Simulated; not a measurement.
# CsSn2Br5 (I4/mcm): H_i (bond centre, by Br), q = 0, part 2 of 2

How does the lattice of CsSn2Br5 (I4/mcm) respond to H_i (bond centre, by Br) at charge 0, and which states lie at the filling edge? The model is a cell of 64 host atoms with 1 H put in.

Plane-wave PAW DFT, PBEsol; relaxation and single points of a defect supercell.

So far: The structure; Relaxation, PBEsol.

## (2) Relaxation, PBEsol (continued)

Level of this step: plane-wave PAW DFT, PBEsol; relaxation of all atoms of a defect supercell.

Step by step (22 of 28):

```tsv
step	energy less that of the first step (eV)	largest force component (eV/Å)
1	0.0000	7.6707
2	-1.5782	1.6517
4	-1.9356	0.2359
5	-1.9836	0.2132
6	-2.0072	0.0617
7	-2.0226	0.1548
9	-2.0774	0.0480
10	-2.0803	0.0605
11	-2.0823	0.0391
13	-2.0848	0.0313
14	-2.0863	0.0463
15	-2.0873	0.0463
16	-2.0904	0.0452
18	-2.0597	0.2264
19	-2.1152	0.1008
20	-2.1258	0.0912
22	-2.1593	0.1016
23	-2.1706	0.1111
24	-2.1733	0.0926
25	-2.1736	0.0506
27	-2.1750	0.0215
28	-2.1753	0.0029
```

Relaxation step 18 was tried and not accepted.

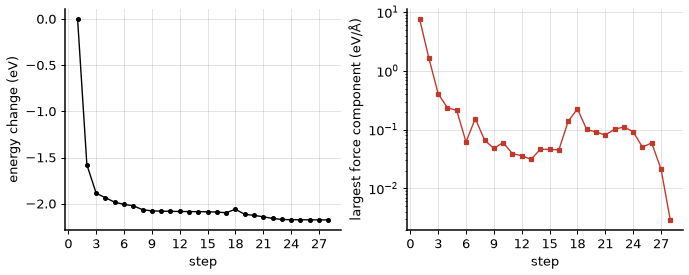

Energy and largest force along the relaxation.

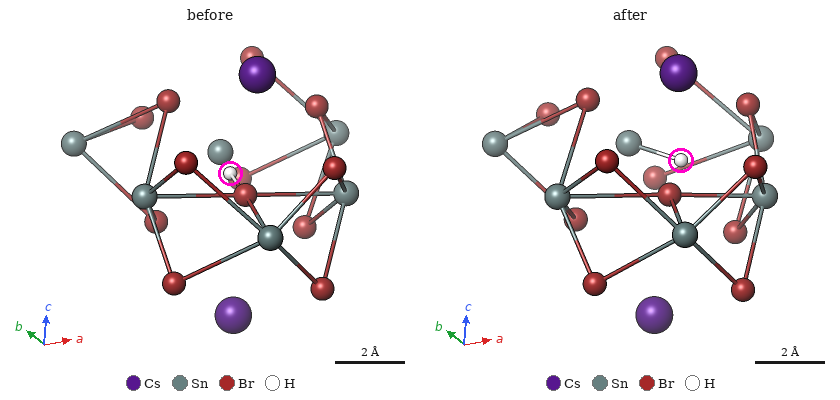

Before and after: the atoms that start within 5 Å of the centre. H65, which moves most, is ringed if it is among them.

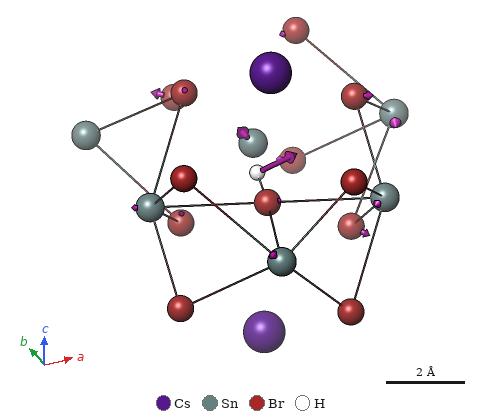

Displacements in the relaxation from the typed sites near the centre, scaled; the longest in the cell stands for 1.42 Å.

The atoms that moved most (Å, from the sites as typed, ahead of the random displacement):

```tsv
atom	dx	dy	dz	length
H65	0.593	1.292	0.000	1.422
Sn24	-0.468	0.431	0.001	0.636
Sn12	0.184	-0.398	0.000	0.438
Br55	-0.415	0.013	0.000	0.415
Sn21	0.284	-0.155	0.001	0.324
Br48	0.285	-0.008	0.085	0.298
Br44	0.285	-0.008	-0.085	0.297
Sn9	-0.235	0.173	0.000	0.291
```

The largest force component ends at 0.0029 eV/Å, within the tolerance of 0.01 eV/Å. The energy fell by 2.18 eV, counted from the randomly displaced start.

Neighbours of H65 at the end:

```tsv
atom	distance (Å)
Sn24	1.773
Br52	2.570
Br44	2.702
Br48	2.703
Sn12	3.098
Sn15	3.208
Br34	3.510
Br58	3.511
Br40	3.539
Br64	3.540
```

## (3) Single point

This run also reports how far each state near the gap is spread, and the spin density at the nuclei.

Input file q0_M1.point/input.yaml:

```yaml
crystal:
  checkpoint: "../q0_M1.relax_smeared.run"
  host: checkpoint
basis:
  ecutwfc: 420
  xc_grid: 2
hamiltonian:
  xc: pbesol
kpoints:
  mp_grid: { grid: [1, 1, 1] }
magnetization:
  spin_polarized: true
  initial_magnetization: 1
  spin_locking: { lock_magnetization: hard }
scf:
  occupations: { method: fermi_dirac, width: 0.01 }
  max_iter: 80
output:
  forces: true
  eigenvalues: true
  charged_corrections:
    epsilon: [5.69, 5.69, 3.88]
    static_epsilon: [294.79, 294.79, 7.87]
    defect_position: [0.533239, 0.628036, 0.5]
  eigenstates: { localisation: true }
  populations: true
  efg: {}
  band_densities: [{ bands: [v1, v1] }, { bands: [c1, c1] }]
  write_density: true
  write_potential: true
  volumetric_format: npy
  elf: true
checkpoint:
  read: "../q0_M1.relax_smeared.run"
  write: "../q0_M1.point.run"
  compress: false
  write_wavefunctions: false
  write_every: 100000
```

Run with:

```bash
$ dft run input.yaml --threads 8 --pin off --max-ram 14131MiB --backend cpu --events-out ev --progress --plain --runs-dir out
```

Numbers of over 12 decimals in the logs are rounded to 6 here.

The program printed:

```text
[...]
crystal.checkpoint: the structure is that of <dir>, a `relax` run, at its step 28: its result, under pbesol at a charge of 0 e; 65 atoms read, 0 with a starting moment; crystal.structure_sha256 for this input is
Sn, Cs: output.efg is read without spin–orbit coupling, which moves field gradients at and beside such atoms by some per cent and up to a factor of two; PAW files take it under magnetization.noncollinear and magnetization.spin_orbit
[...]
Crystal: 65 atoms, lattice volume = 2121.656 Å³
Basis set: ecut = 420 eV, 41451 PW (Γ), exchange–correlation on 160×160×216 points (8 copies of the dense FFT grid, shifted against one another)
Bands: 354, of which v1, the nominal top of the filled ones, is band 289 counted from 1 (288 counted from 0)
Symmetry: 1 space group operations
[...]
k-points: 1
[...]
Starting moments: Σ|m| = 1 μB on 65 of 65 sites; this step starts from the density that it was given
[...]
SCF iter   1: F=—  HF=-249422.441962 eV  |F-HF|=—  |Δ(HF+E_count)|=         —  Δρ=5.30e-7 (↑5.30e-7 ↓5.27e-7)  dr2=4.03e-8  dr2_m=1.64e-10  M=1.000 μB ∫|m|=1.098 μB  β_m=0.30  ethr=2.21e-11  ⟨swp⟩=5.0  Hψ=1786  notcnv=0
[...]
SCF iter   2: F=-249422.441962 eV  HF=-249422.441962 eV  |F-HF|=1.10e-8  |Δ(HF+E_count)|=   5.33e-9  Δρ=3.90e-7 (↑3.90e-7 ↓3.87e-7)  dr2=1.81e-8  dr2_m=8.80e-11  M=1.000 μB ∫|m|=1.098 μB  ethr=6.99e-12  ⟨swp⟩=7.5  Hψ=3823  notcnv=0
SCF 1 converged in 2 iterations: F = -249422.441962 eV  dr2 = 1.81e-8
[...]
SCF converged after 2 iterations
Magnetization: 1.0000 μB (289.0000 up, 288.0000 down)
Absolute magnetization: 1.0744 μB (∫|ρ↑−ρ↓|, with the PAW one-centre terms)
[...]
Per-site moments (μB) at R_I (Å): [(0.00115146, 1.475769), (0.000850037, 1.452584), (0.000107631, 1.491410), [... 62 left out ...]
Free energy (F): -249422.441962 eV
[...]
Internal energy: -249422.441962 eV  (E = F + TS)
E sigma→0 (E₀):  -249422.441962 eV
Fermi energy:    5.330720 (↑ 5.825363, ↓ 4.703227) eV
[...]
--- Forces (eV/Å), atoms counted from 1 ---
  atom   1  Cs    -0.00186420    -0.00146048     0.00095096
  atom   2  Cs    -0.00107643    -0.00030650    -0.00028201
  [... 5 atoms left out ...]
  atom   8  Cs    -0.00024723    -0.00087587    -0.00030402
  [... 6 atoms left out ...]
  atom  15  Sn    -0.00121570     0.00178289     0.00015703
  [... 2 atoms left out ...]
  atom  18  Sn    -0.00137627     0.00141454    -0.00006566
  [... 5 atoms left out ...]
  atom  24  Sn    -0.00228553    -0.00196403    -0.00046688
  [... 9 atoms left out ...]
  atom  34  Br     0.00091724     0.00012624    -0.00045435
  [... 9 atoms left out ...]
  atom  44  Br    -0.00026160    -0.00095455    -0.00014024
  [... 3 atoms left out ...]
  atom  48  Br    -0.00013519    -0.00060988    -0.00030210
  [... 3 atoms left out ...]
  atom  52  Br     0.00034286     0.00291464    -0.00009535
  [... 5 atoms left out ...]
  atom  58  Br     0.00050477     0.00016810     0.00010427
  [... 6 atoms left out ...]
  atom  65  H      0.00234293    -0.00101950     0.00027505
  max |Σ_I F_I| component: 3.09e-5 eV/Å
--- PAW observables at the nuclei: V_zz in 10²¹ V/m², potentials from the cell's mean, atoms counted from 1 ---
  [... 14 lines on atoms farther from the defect left out ...]
  atom   8  Cs V_zz =    +0.823084   η = 0.3152   by run symmetry: allowed
            electrostatic potential = -9374.352085 V   contact ρ = 1897983.841019 e/Å³   contact ρ_s (e/Å³): all electrons +0.012130, valence +0.011552
  [... 12 lines on atoms farther from the defect left out ...]
  atom  15  Sn V_zz =    -5.444623   η = 0.8599   by run symmetry: allowed
[...]
atom  18  Sn V_zz =    -6.687868   η = 0.7337   by run symmetry: allowed
[...]
atom  24  Sn V_zz =   -36.062525   η = 0.0747   by run symmetry: allowed
[...]
atom  34  Br V_zz =   +17.069412   η = 0.4849   by run symmetry: allowed
[...]
atom  44  Br V_zz =   -15.488280   η = 0.6735   by run symmetry: allowed
[...]
atom  48  Br V_zz =   -15.491786   η = 0.6725   by run symmetry: allowed
[...]
atom  52  Br V_zz =   -19.599648   η = 0.3122   by run symmetry: allowed
[...]
atom  58  Br V_zz =   +17.118586   η = 0.4810   by run symmetry: allowed
[...]
atom  65  H  V_zz =    +0.760359   η = 0.0693   by run symmetry: allowed
[...]
--- Band table (eV) ---
[...]
--- Löwdin populations: 65 sites ---
  site symbol       q [e]    m [muB]
     0     Cs      8.2945     0.0026
     1     Cs      8.2955     0.0007
  [... 5 atoms left out ...]
     7     Cs      8.2918     0.0001
  [... 6 atoms left out ...]
    14     Sn     13.5154     0.0025
  [... 2 atoms left out ...]
    17     Sn     13.5091     0.0027
  [... 5 atoms left out ...]
    23     Sn     13.4819     0.3565
  [... 9 atoms left out ...]
    33     Br      7.2894     0.0488
  [... 9 atoms left out ...]
    43     Br      7.3099     0.0267
  [... 3 atoms left out ...]
    47     Br      7.3100     0.0266
  [... 3 atoms left out ...]
    51     Br      7.2155     0.0013
  [... 5 atoms left out ...]
    57     Br      7.2895     0.0489
  [... 6 atoms left out ...]
    64      H      1.0820     0.1632
  spilling = 0.003575 (of n_electrons = 577.000000)
--- Band densities, each state counted as filled ---
  window                                       electrons  max residual (eV)  cut levels
  bands: [v1, v1]                    1.000000 + 1.000000             1.5e-5           0
  bands: [c1, c1]                    1.000000 + 1.000000             1.2e-5           0
```

Elapsed: 25 s, on 8 threads of Arm Neoverse V2, shared host; peak memory 4 GiB.

States next to the filling edge at the first k-point, on the run's own zero (eigenstates.tsv). The participation number counts the atoms that a state is spread over, of 65; bands count from 0.

```tsv
spin	band	energy (eV)	occupation	participation	largest share on	share
down	282	3.673	1.00	32.8	Sn10	0.07
down	283	3.735	1.00	19.6	Sn21	0.11
down	284	3.759	1.00	27.9	Sn9	0.10
down	285	3.792	1.00	36.3	Sn15	0.05
down	286	3.863	1.00	41.1	Br39	0.04
down	287	3.904	1.00	35.0	Sn15	0.08
down	288	5.503	0.00	7.9	Sn24	0.27
down	289	6.492	0.00	15.8	Sn13	0.09
down	290	6.655	0.00	13.7	Sn21	0.14
down	291	6.825	0.00	41.5	Sn13	0.04
down	292	6.870	0.00	19.6	Sn16	0.11
up	283	3.725	1.00	18.5	Sn9	0.11
up	284	3.749	1.00	30.9	Sn12	0.08
up	285	3.790	1.00	36.8	Sn15	0.05
up	286	3.859	1.00	38.8	Br39	0.04
up	287	3.899	1.00	35.9	Sn15	0.08
up	288	5.159	1.00	8.2	Sn24	0.27
up	289	6.492	0.00	15.8	Sn13	0.09
up	290	6.640	0.00	13.5	Sn21	0.14
up	291	6.819	0.00	42.3	Sn13	0.04
up	292	6.867	0.00	22.3	Sn16	0.10
up	293	6.886	0.00	16.1	Sn22	0.15
```

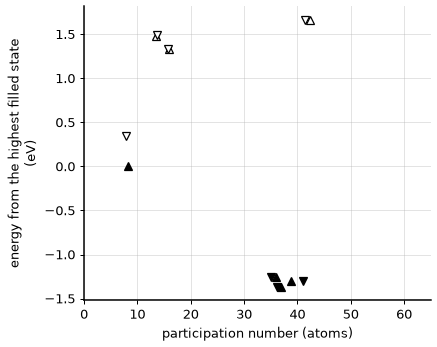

States next to the filling edge at the first k-point: energy against spread. Filled marks are occupied, open marks empty; triangles up and down are the spins.

Under PBEsol at the zone centre alone, the highest filled state is spin up, spread over 8 of 65 atoms, and the lowest empty one, 0.34 eV above it, is spin down, spread over 8 of 65 atoms.

Löwdin populations of the atoms near the centre, and their excess over far atoms of the same element, which can also hold differences between inequivalent host sites (the log counts sites from 0):

```tsv
atom	distance from the centre (Å)	electrons	excess
H65	1.42	1.082	-
Br52	1.53	7.216	-0.067
Sn24	2.12	13.482	-0.023
Br34	2.83	7.289	0.007
Br58	2.83	7.289	0.007
Br44	3.46	7.310	0.027
Br48	3.46	7.310	0.027
Sn15	3.47	13.515	0.010
```

The largest moments in the atoms' spheres: H65 0.13, Br55 0.07, Br58 0.04, Br34 0.04, Sn24 0.04, Br64 0.04 μB.

Contact couplings A = (2/3) μ0 ge μB gN μN ρs / (2S h), for each element's most abundant magnetic isotope:

```tsv
atom	isotope	distance from the centre (Å)	contact spin density (e/Å³)	A (MHz)
Sn24	119Sn	2.12	47.3	-11738.8
Sn9	119Sn	4.35	1.88	-467.2
H65	1H	1.42	0.495	328.1
Br55	79Br	4.70	1.51	251.8
Br52	79Br	1.53	0.736	122.6
Br64	79Br	4.48	0.403	67.2
Br40	79Br	4.48	0.402	67.0
Br58	79Br	2.83	0.366	61.0
Br34	79Br	2.83	0.365	60.8
Sn19	119Sn	6.10	0.227	-56.3
```

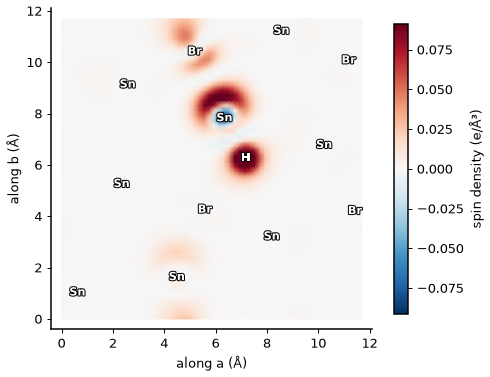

Spin density in the ab plane at fractional z = 0.500, through the centre, with atoms of Sn and Br and H within 0.45 Å of it.

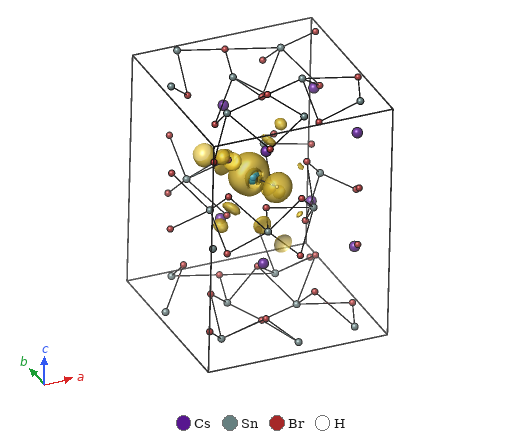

Surfaces of spin density = ±0.014 e/Å³, which hold about 50 % of the integral of its size. The two colours are the two signs. Bonds to atoms that aren't drawn are left out. H lies hidden behind other atoms in this view.

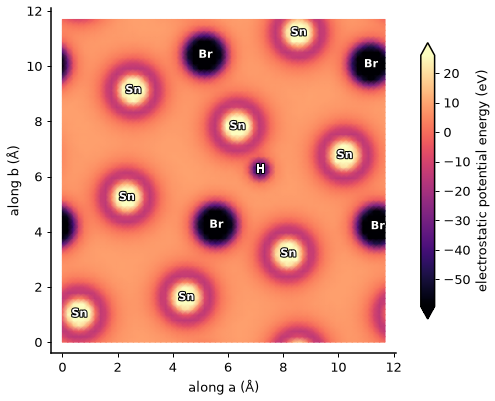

Electrostatic potential energy in the ab plane at fractional z = 0.500, through the centre, with atoms of Sn and Br and H within 0.45 Å of it. With pseudopotentials it is smooth inside the atoms' cores, unlike the true potential.

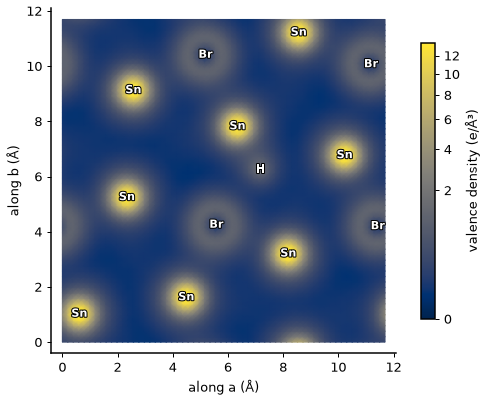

Valence density in the ab plane at fractional z = 0.500, through the centre, with atoms of Sn and Br and H within 0.45 Å of it. It is the smooth field of the valence electrons, not physical close to the nuclei. The colour scale is stretched toward low values.

## (4) Outcome

| Item | Value |
| --- | --- |
| charge | 0 |
| total moment | 1.00 μB, locked in the input |
| energy gained in the first finished relaxation of this state as set up | 2.18 eV, from the start as set up |
| largest displacement from the places given at the start | 1.42 Å |
| neighbours of H65 | Sn 1.77, Br 2.57, Br 2.70, Br 2.70, Sn 3.10, Sn 3.21 Å |
| highest filled state at the first k-point | spin up, spread over 8 of 65 atoms |
| lowest empty state at the first k-point | 0.34 eV above it, spin down, spread over 8 of 65 atoms |
| largest contact hyperfine coupling | -11739 MHz (119Sn, Sn24) |

What this shows: At charge 0 the cell relaxes by 2.18 eV from its start (a figure that depends in part on that start) in its first finished relaxation; after the last one (PBEsol) atoms stand up to 1.42 Å from the places given at the start; at the first k-point the highest filled state is spread over 8 of 65 atoms and the lowest empty one lies 0.34 eV above it. The energy fell by 2.175 eV from the randomly displaced start; against the sites as typed, H65 ends farthest off, by 1.42 Å. H65 ends 1.42 Å from where it was put, so the defect's name tells the start alone. What this leaves open: sampling at the zone centre alone can move energies of charged and open-shell states by tenths of an eV or more in cells of this size; the static dielectric constant is over ten times the electronic one, which points to a soft mode and may be far too large; PBEsol makes the gap too small and tends to spread out bound carriers; spin–orbit coupling, which can matter with heavy atoms, is left out.

[Logs are printed without paths, hosts, clocks, repeated set-up lines and the standing remarks that a program may print on its own settings, such as how far it seeks lower states.]

[Hosts, paths, dates, database ids (printed as entryN), source tags and the programs' standing remarks are cut or masked in the printed files.]

[A defect's name tells the site on which it was built; relaxed atoms can leave that site.]

[For some hosts the program warned that the k-mesh of the response run may be too coarse for force constants and the static dielectric constant; such warnings are not shown here.]
